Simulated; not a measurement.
## Magnetic state of CrGe from several starts

A self-consistent run ends on one state, which hangs on the start. Several orders of CrGe are therefore started and their energies compared.

Method: PBEsol; plane-wave spin-polarised DFT, collinear, default PAW files, self-consistent single point.

### 1. The structure

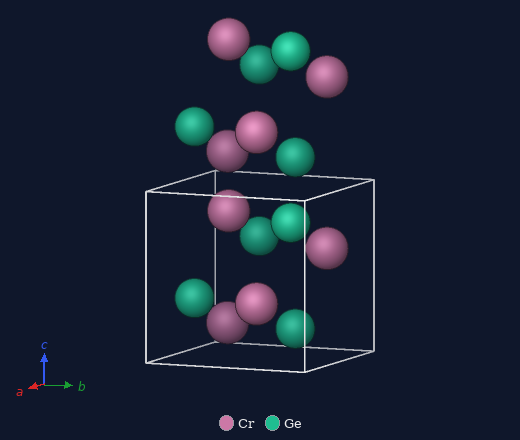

The cell as given, slightly off an axis (chromium pink, germanium teal). 1×1×2 cells are drawn.

### 2. Run 1 (ferro ++++)

The first start has every moment pointing the same way.

The input, input.yaml:

```yaml
crystal:
  lattice:
    - [4.767543, 0.0, 0.0]
    - [0.0, 4.767543, 0.0]
    - [0.0, 0.0, 4.767543]
  atoms:
    - { symbol: Cr, position: [0.13713, 0.13713, 0.13713], spin: 2.5 }
    - { symbol: Cr, position: [0.36287, 0.86287, 0.63713], spin: 2.5 }
    - { symbol: Cr, position: [0.63713, 0.36287, 0.86287], spin: 2.5 }
    - { symbol: Cr, position: [0.86287, 0.63713, 0.36287], spin: 2.5 }
    - { symbol: Ge, position: [0.844875, 0.844875, 0.844875] }
    - { symbol: Ge, position: [0.655125, 0.155125, 0.344875] }
    - { symbol: Ge, position: [0.344875, 0.655125, 0.155125] }
    - { symbol: Ge, position: [0.155125, 0.344875, 0.655125] }
magnetization:
  spin_polarized: true
kpoints:
  mp_grid: { grid: [8, 8, 8] }
hamiltonian:
  xc: pbesol
scf:
  occupations: { method: fermi_dirac, width: 0.1 }
  lower_state_search: "off"
checkpoint:
  write: ground.run
  compress: false
  write_wavefunctions: false
  write_every: 100000
```

Started as:

```sh
> dft run input.yaml --threads 4 --pin off --max-ram 8192MiB --backend cpu --events-out ev --progress --plain --runs-dir out
```

Numbers of over 12 decimals in the logs are rounded to 6 here.

The log of the run:

```text
Engine: dft, aarch64-unknown-linux-gnu
Pseudopotentials: kind: paw
Pseudopotential: Cr, paw, valence charge 14, recommended cutoff 420 eV (normal), Cr.paw
Pseudopotential: Ge, paw, valence charge 14, recommended cutoff 420 eV (normal), Ge.paw
Functional definition: PBEsol
  exchange = pbesol_x
  correlation = pbesol_c
Crystal: 8 atoms, lattice volume = 108.364 Å³
Basis set: ecut = 420 eV, 2103 PW (Γ)
Bands: 74, of which v1, the nominal top of the filled ones, is band 56 counted from 1 (55 counted from 0)
Symmetry: 12 space group operations
Space group: P213 (ITA 198), of the structure as read, at distance tolerance 4.8e-5 Å
Magnetic group: BNS 198.9 (UNI 1511), of the structure as read, at distance tolerance 4.8e-5 Å
k-points: 45 of 512 (time reversal used)
Non-local potential: Cr, projectors of the file, l = 0: 3, l = 1: 2, l = 2: 3, l = 3: 1
Non-local potential: Ge, projectors of the file, l = 0: 2, l = 1: 2, l = 2: 3, l = 3: 1
PAW form: soft (Blöchl's): semilocal exchange-correlation on the pseudo side does not see the compensation charge
PAW frozen core: Cr, regenerated for the run's functional, and the local potential with it (the file was generated under x = pbe(κ = 0.804, μ = 0.219515), c = pbe(β = 0.066725))
PAW frozen core: Ge, regenerated for the run's functional, and the local potential with it (the file was generated under x = pbe(κ = 0.804, μ = 0.219515), c = pbe(β = 0.066725))
PAW one-centre angular grid: Cr, 590 points (default); XC on 64 Gauss nodes
PAW one-centre angular grid: Ge, 590 points (default); XC on 64 Gauss nodes
Initial density: superposition of atomic densities (chi_scale 0.1, normalization cell)
Starting moments: Σ|m| = 10 μB on 4 of 8 sites
Initial wavefunctions: pseudopotential atomic-orbital guess
Functional: x = pbesol(κ = 0.804, μ = 0.123457), c = pbesol(β = 0.046)
SCF iter   1: F=—  HF=-30417.945967 eV  |F-HF|=—  |Δ(HF+E_count)|=         —  Δρ=1.89e-1 (↑1.89e-1 ↓3.74e-2)  dr2=4.58e1  dr2_m=8.58e0  M=4.551 μB ∫|m|=5.245 μB  β_m=0.30  ethr=3.10e-3  ⟨swp⟩=5.7  Hψ=21477  notcnv=0  defer=10
preconditioner: auto → Kerker (q_TF=auto, 2.743 Å⁻¹)  [metal: Δε(μ)=0.001 eV  Ē_g=18.171 eV  σ=0.100 eV  W_gap=0.00  n_scr=32 (ndim 8)  ℏωp=31.9 eV  f_vac=0.000  D(μ)=5.92/eV (n_scr^D=56)]
spin=Collinear: Kerker preconditioning applied to the charge; magnetization (m = ρ↑ − ρ↓) channel mixes plain (no charge-response kernel on spin).
SCF iter   2: F=—  HF=-30411.403240 eV  |F-HF|=—  |Δ(HF+E_count)|=    6.54e0  Δρ=7.03e-2 (↑7.03e-2 ↓3.59e-2)  dr2=3.78e0  dr2_m=2.27e0  M=5.335 μB ∫|m|=6.121 μB  β_m=0.30  ethr=3.10e-3  ⟨swp⟩=3.0  Hψ=14748  notcnv=0  defer=340
SCF iter   3: F=—  HF=-30410.962664 eV  |F-HF|=—  |Δ(HF+E_count)|=   4.41e-1  Δρ=3.56e-2 (↑3.34e-2 ↓3.56e-2)  dr2=5.36e-1  dr2_m=9.88e-1  M=5.403 μB ∫|m|=6.199 μB  β_m=0.30  ethr=3.10e-3  ⟨swp⟩=2.1  Hψ=8861  notcnv=0  defer=326
SCF iter   4: F=—  HF=-30410.944108 eV  |F-HF|=—  |Δ(HF+E_count)|=   1.86e-2  Δρ=2.92e-2 (↑2.92e-2 ↓2.51e-2)  dr2=2.64e-2  dr2_m=7.27e-1  M=5.105 μB ∫|m|=5.901 μB  β_m=0.30  ethr=4.79e-4  ⟨swp⟩=2.1  Hψ=12579  notcnv=0  defer=295
SCF iter   5: F=—  HF=-30411.011154 eV  |F-HF|=—  |Δ(HF+E_count)|=   6.70e-2  Δρ=2.31e-2 (↑1.87e-2 ↓2.31e-2)  dr2=5.88e-2  dr2_m=4.30e-1  M=4.984 μB ∫|m|=5.772 μB  β_m=0.30  ethr=2.36e-5  ⟨swp⟩=2.0  Hψ=12376  notcnv=0  defer=295
SCF iter   6: F=—  HF=-30411.038260 eV  |F-HF|=—  |Δ(HF+E_count)|=   2.71e-2  Δρ=1.92e-2 (↑1.92e-2 ↓1.70e-2)  dr2=4.80e-3  dr2_m=3.25e-1  M=4.782 μB ∫|m|=5.554 μB  β_m=0.30  ethr=2.36e-5  ⟨swp⟩=2.0  Hψ=10246  notcnv=0  defer=295
Mixer restart at iter 6: flushing history
spin-set hold released at iteration 6 (site moments contracting): the magnetisation degrees of freedom join the quasi-Newton model from the next iteration; the mixer history was flushed
SCF iter   7: F=—  HF=-30411.074953 eV  |F-HF|=—  |Δ(HF+E_count)|=   3.67e-2  Δρ=1.57e-2 (↑1.57e-2 ↓1.46e-2)  dr2=1.89e-3  dr2_m=2.28e-1  M=4.639 μB ∫|m|=5.393 μB  β_m=0.45  ethr=4.28e-6  ⟨swp⟩=2.0  Hψ=11073  notcnv=0  defer=295
SCF iter   8: F=—  HF=-30411.156395 eV  |F-HF|=—  |Δ(HF+E_count)|=   8.14e-2  Δρ=8.77e-3 (↑8.77e-3 ↓5.46e-3)  dr2=1.18e-2  dr2_m=4.98e-2  M=4.077 μB ∫|m|=4.733 μB  β_m=0.62  ethr=1.69e-6  ⟨swp⟩=2.7  Hψ=12449  notcnv=0  defer=295
SCF iter   9: F=—  HF=-30411.176856 eV  |F-HF|=—  |Δ(HF+E_count)|=   2.05e-2  Δρ=2.45e-3 (↑1.47e-3 ↓2.45e-3)  dr2=3.89e-3  dr2_m=2.94e-3  M=3.666 μB ∫|m|=4.228 μB  β_m=0.75  ethr=1.69e-6  ⟨swp⟩=2.5  Hψ=13869  notcnv=0  defer=243
SCF iter  10: F=—  HF=-30411.182874 eV  |F-HF|=—  |Δ(HF+E_count)|=   6.02e-3  Δρ=1.53e-3 (↑1.53e-3 ↓1.00e-3)  dr2=6.26e-4  dr2_m=1.51e-3  M=3.484 μB ∫|m|=3.991 μB  β_m=0.81  ethr=1.69e-6  ⟨swp⟩=2.0  Hψ=11510  notcnv=0  defer=233
SCF iter  11: F=—  HF=-30411.185118 eV  |F-HF|=—  |Δ(HF+E_count)|=   2.24e-3  Δρ=6.20e-4 (↑3.29e-4 ↓6.20e-4)  dr2=2.72e-4  dr2_m=1.78e-4  M=3.322 μB ∫|m|=3.786 μB  β_m=0.78  ethr=5.59e-7  ⟨swp⟩=2.3  Hψ=11807  notcnv=0  defer=233
SCF iter  12: F=—  HF=-30411.185313 eV  |F-HF|=—  |Δ(HF+E_count)|=   1.95e-4  Δρ=1.94e-4 (↑1.56e-4 ↓1.94e-4)  dr2=7.88e-6  dr2_m=2.92e-5  M=3.251 μB ∫|m|=3.698 μB  β_m=0.89  ethr=2.43e-7  ⟨swp⟩=2.0  Hψ=10098  notcnv=0  defer=233
SCF iter  13: F=—  HF=-30411.185388 eV  |F-HF|=—  |Δ(HF+E_count)|=   7.49e-5  Δρ=8.53e-5 (↑8.53e-5 ↓7.00e-5)  dr2=2.52e-5  dr2_m=7.85e-7  M=3.213 μB ∫|m|=3.653 μB  β_m=0.94  ethr=7.03e-9  ⟨swp⟩=2.6  Hψ=12140  notcnv=0  defer=233
SCF iter  14: F=—  HF=-30411.185385 eV  |F-HF|=—  |Δ(HF+E_count)|=   2.94e-6  Δρ=1.51e-5 (↑1.51e-5 ↓6.86e-6)  dr2=1.15e-7  dr2_m=9.03e-8  M=3.211 μB ∫|m|=3.652 μB  β_m=0.97  ethr=7.03e-9  ⟨swp⟩=2.2  Hψ=10698  notcnv=0  defer=233
SCF iter  15: F=—  HF=-30411.185385 eV  |F-HF|=—  |Δ(HF+E_count)|=   1.05e-7  Δρ=7.79e-6 (↑7.79e-6 ↓3.75e-6)  dr2=1.05e-7  dr2_m=9.20e-9  M=3.212 μB ∫|m|=3.653 μB  β_m=0.99  ethr=8.93e-11  ⟨swp⟩=2.4  Hψ=12202  notcnv=0
SCF iter  16: F=-30411.185385 eV  HF=-30411.185385 eV  |F-HF|=2.88e-9  |Δ(HF+E_count)|=   1.36e-8  Δρ=3.25e-6 (↑3.25e-6 ↓2.01e-6)  dr2=4.43e-9  dr2_m=5.29e-9  M=3.212 μB ∫|m|=3.653 μB  ethr=8.93e-11  ⟨swp⟩=2.0  Hψ=12112  notcnv=0
SCF 1 converged in 16 iterations: F = -30411.185385 eV  dr2 = 4.43e-9
  greatest PAW one-centre occupation: 1.000 electrons in one spin orbital (limit 2), on the Cr atom at site 2 (counted from 0), in its partial waves of l = 0
SCF converged after 16 iterations
Magnetization: 3.2125 μB (57.6062 up, 54.3938 down)
Absolute magnetization: 3.6492 μB (∫|ρ↑−ρ↓|, with the PAW one-centre terms)
Spin contamination: 0.0475 ħ² per cell (⟨S²⟩ above its minimum at these occupations)
Per-site moments (μB) at R_I (Å): [(0.786358, 0.995500), (0.786358, 0.995500), (0.786358, 0.995500), (0.786358, 0.995500), (-0.032464, 0.995500), (-0.032464, 0.995500), (-0.032464, 0.995500), (-0.032464, 0.995500)]
Free energy (F): -30411.185385 eV
Harris-Foulkes:  -30411.185385 eV  (|F-HF|=2.88e-9)
Internal energy: -30410.925440 eV  (E = F + TS)
E sigma→0 (E₀):  -30411.055413 eV
Entropy (-TS):   -0.259945 eV (-32.493 meV/atom)
Fermi energy:    15.973563 eV
--- Per-component energies (eV) ---
  E_band       = -917.837179
  E_kinetic    = 1827.968113
  E_local      = -12835.433824  (includes V_loc(G=0)·N_el)
  E_nonlocal   = 2007.257403
  E_hartree    = 5637.400424
  E_xc         = -859.572598
  E_vxc        = -976.231317  (∫ρ·V_xc dr)
  E_paw        = -12590.129803  (= ΣΔE_a)
  E_vpaw       = -2216.198415  (= ΣTr[D̂ρ^β])
  E_aug_tail   = 0.002777  (compensation charges beyond the density's cutoff)
  E_ewald      = -13602.729675
  E_core_change = 4.311743  (= ΣΔE_core)
  E_smearing   = -0.259945  (= −TS)
  E_closure    = 0.000000  (closes the sum)
  Σ components = -30411.185385   (vs F -30411.185385, Δ=0.00e0)
```

It took 26 s on 4 threads of Arm Neoverse V2, shared host; peak memory 0.78 GiB.

Site moment by atom:

| atom | site moment (μB) |
| --- | --- |
| Cr1 | 0.786 |
| Cr2 | 0.786 |
| Cr3 | 0.786 |
| Cr4 | 0.786 |
| Ge5 | -0.032 |
| Ge6 | -0.032 |
| Ge7 | -0.032 |
| Ge8 | -0.032 |

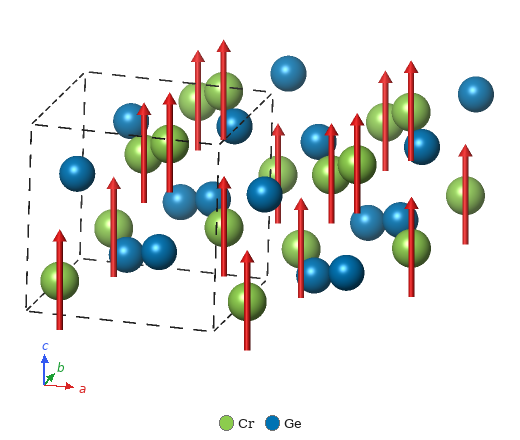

Site moment as arrows, the longest 0.786 μB. Up and down stand for the sign. Arrows give size and sign along the axis of quantisation, drawn up and down the page. 2×2×1 cells are drawn.

The run ends ferromagnetic, with moments up to 0.786 μB.

### 3. Order 2, typed as antiferro ++−−

Opposed moments come next; the k mesh has the same density, so that energies compare.

input.yaml, as its differences from that of step 2:

```diff
@@ -8,4 +8,4 @@
     - { symbol: Cr, position: [0.36287, 0.86287, 0.63713], spin: 2.5 }
-    - { symbol: Cr, position: [0.63713, 0.36287, 0.86287], spin: 2.5 }
-    - { symbol: Cr, position: [0.86287, 0.63713, 0.36287], spin: 2.5 }
+    - { symbol: Cr, position: [0.63713, 0.36287, 0.86287], spin: -2.5 }
+    - { symbol: Cr, position: [0.86287, 0.63713, 0.36287], spin: -2.5 }
     - { symbol: Ge, position: [0.844875, 0.844875, 0.844875] }
```

The log of the run:

```text
[...]
Crystal: 8 atoms, lattice volume = 108.364 Å³
Basis set: ecut = 420 eV, 2103 PW (Γ)
Bands: 74, of which v1, the nominal top of the filled ones, is band 56 counted from 1 (55 counted from 0)
Symmetry: 2 space group operations
[...]
k-points: 170 of 512 (time reversal used)
[...]
Starting moments: Σ|m| = 10 μB on 4 of 8 sites
Starting magnetic order: altermagnet, d-wave, planar spin-momentum locking; spin-degenerate planes through Γ normal to [0 1 0], [1 0 0] of the run's lattice
[...]
SCF iter   1: F=—  HF=-30418.140495 eV  |F-HF|=—  |Δ(HF+E_count)|=         —  Δρ=1.31e-1 (↑1.31e-1 ↓1.31e-1)  dr2=4.50e1  dr2_m=7.43e0  M=-0.000 μB ∫|m|=5.702 μB  β_m=0.30  ethr=3.10e-3  ⟨swp⟩=4.6  Hψ=77535  notcnv=0  defer=297
[...]
SCF iter  18: F=-30411.150091 eV  HF=-30411.150091 eV  |F-HF|=9.47e-9  |Δ(HF+E_count)|=   1.45e-8  Δρ=2.19e-6 (↑2.19e-6 ↓1.23e-6)  dr2=8.10e-9  dr2_m=1.04e-9  M=-0.002 μB ∫|m|=3.358 μB  ethr=3.33e-11  ⟨swp⟩=1.0  Hψ=70478  notcnv=0
SCF 1 converged in 18 iterations: F = -30411.150091 eV  dr2 = 8.10e-9
[...]
SCF converged after 18 iterations
Magnetization: -0.0020 μB (55.9990 up, 56.0010 down)
Absolute magnetization: 3.3615 μB (∫|ρ↑−ρ↓|, with the PAW one-centre terms)
[...]
Per-site moments (μB) at R_I (Å): [(0.719107, 0.995500), (0.719107, 0.995500), (-0.720080, 0.995500), (-0.720080, 0.995500), (0.00080109, 0.995500), (0.00080109, 0.995500), (-0.000765861, 0.995500), (-0.000765861, 0.995500)]
Free energy (F): -30411.150091 eV
[...]
Internal energy: -30410.851206 eV  (E = F + TS)
E sigma→0 (E₀):  -30411.000649 eV
Entropy (-TS):   -0.298885 eV (-37.361 meV/atom)
Fermi energy:    16.023877 eV
[...]
```

It took 1.9 min on 4 threads; peak memory 1.9 GiB.

Site moment by atom:

| atom | site moment (μB) |
| --- | --- |
| Cr1 | 0.719 |
| Cr2 | 0.719 |
| Cr3 | -0.720 |
| Cr4 | -0.720 |
| Ge5 | 0.001 |
| Ge6 | 0.001 |
| Ge7 | -0.001 |
| Ge8 | -0.001 |

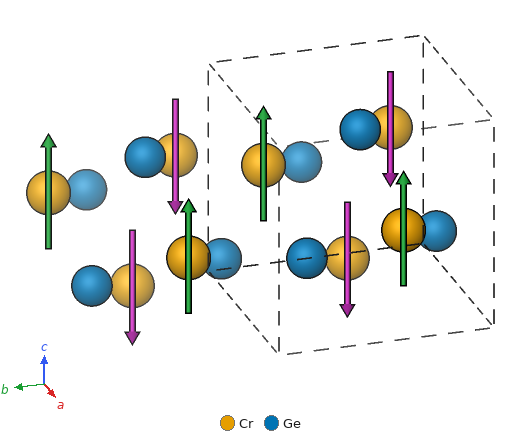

Site moment as arrows, the longest 0.720 μB. Up and down stand for the sign. Arrows give size and sign along the axis of quantisation, drawn up and down the page. The two directions have two colours. 1×2×1 cells are drawn.

The run ends antiferromagnetic, with moments up to 0.720 μB, 4.41 meV an atom above the first run in free energy.

### 4. Run 3 (antiferro q=(0,0,1/2) +−+−−++−)

Wavevectors q are in fractions of the reciprocal vectors of the first cell as typed.

The cell is doubled to 16 atoms to hold this order.

The input, input.yaml:

```yaml
crystal:
  lattice:
    - [4.767543, 0.0, 0.0]
    - [0.0, 4.767543, 0.0]
    - [0.0, 0.0, 9.535086]
  atoms:
    - { symbol: Cr, position: [0.13713, 0.13713, 0.068565], spin: 2.5 }
    - { symbol: Cr, position: [0.13713, 0.13713, 0.568565], spin: -2.5 }
    - { symbol: Cr, position: [0.36287, 0.86287, 0.318565], spin: 2.5 }
    - { symbol: Cr, position: [0.36287, 0.86287, 0.818565], spin: -2.5 }
    - { symbol: Cr, position: [0.63713, 0.36287, 0.431435], spin: -2.5 }
    - { symbol: Cr, position: [0.63713, 0.36287, 0.931435], spin: 2.5 }
    - { symbol: Cr, position: [0.86287, 0.63713, 0.181435], spin: 2.5 }
    - { symbol: Cr, position: [0.86287, 0.63713, 0.681435], spin: -2.5 }
    - { symbol: Ge, position: [0.844875, 0.844875, 0.4224375] }
    - { symbol: Ge, position: [0.844875, 0.844875, 0.9224375] }
    - { symbol: Ge, position: [0.655125, 0.155125, 0.1724375] }
    - { symbol: Ge, position: [0.655125, 0.155125, 0.6724375] }
    - { symbol: Ge, position: [0.344875, 0.655125, 0.0775625] }
    - { symbol: Ge, position: [0.344875, 0.655125, 0.5775625] }
    - { symbol: Ge, position: [0.155125, 0.344875, 0.3275625] }
    - { symbol: Ge, position: [0.155125, 0.344875, 0.8275625] }
magnetization:
  spin_polarized: true
kpoints:
  mp_grid: { grid: [8, 8, 4] }
hamiltonian:
  xc: pbesol
scf:
  occupations: { method: fermi_dirac, width: 0.1 }
  lower_state_search: "off"
checkpoint:
  write: ground.run
  compress: false
  write_wavefunctions: false
  write_every: 100000
```

The log of the run:

```text
[...]
Crystal: 16 atoms, lattice volume = 216.727 Å³
Basis set: ecut = 420 eV, 4207 PW (Γ)
Bands: 147, of which v1, the nominal top of the filled ones, is band 112 counted from 1 (111 counted from 0)
Symmetry: 2 space group operations
[...]
k-points: 90 of 256 (time reversal used)
[...]
Starting moments: Σ|m| = 20 μB on 8 of 16 sites
[...]
Free energy (F): -60822.357301 eV
[...]
Internal energy: -60821.820952 eV  (E = F + TS)
E sigma→0 (E₀):  -60822.089127 eV
Entropy (-TS):   -0.536349 eV (-33.522 meV/atom)
Fermi energy:    16.009129 eV
[...]
[key lines of the parts left out:]
SCF converged after 22 iterations
Magnetization: 0.0000 μB (112.0000 up, 112.0000 down)
```

It took 2.6 min on 4 threads; peak memory 3.2 GiB; 10 min of CPU time.

(Continued in part 2 of 2.)

[Logs and program files are shortened in this print: banners, set-up blocks, solver, clock and traceback lines can be left out without a mark of their own.]

[Logs are printed without paths, hosts, clocks, repeated set-up lines and the standing remarks that a program may print on its own settings, such as how far it seeks lower states.]

[Hosts, paths, dates, database ids (printed as entryN), source tags and the programs' standing remarks are cut or masked in the printed files.]

[Where a cell is said to come from a database of computed structures, the database is the Materials Project.]
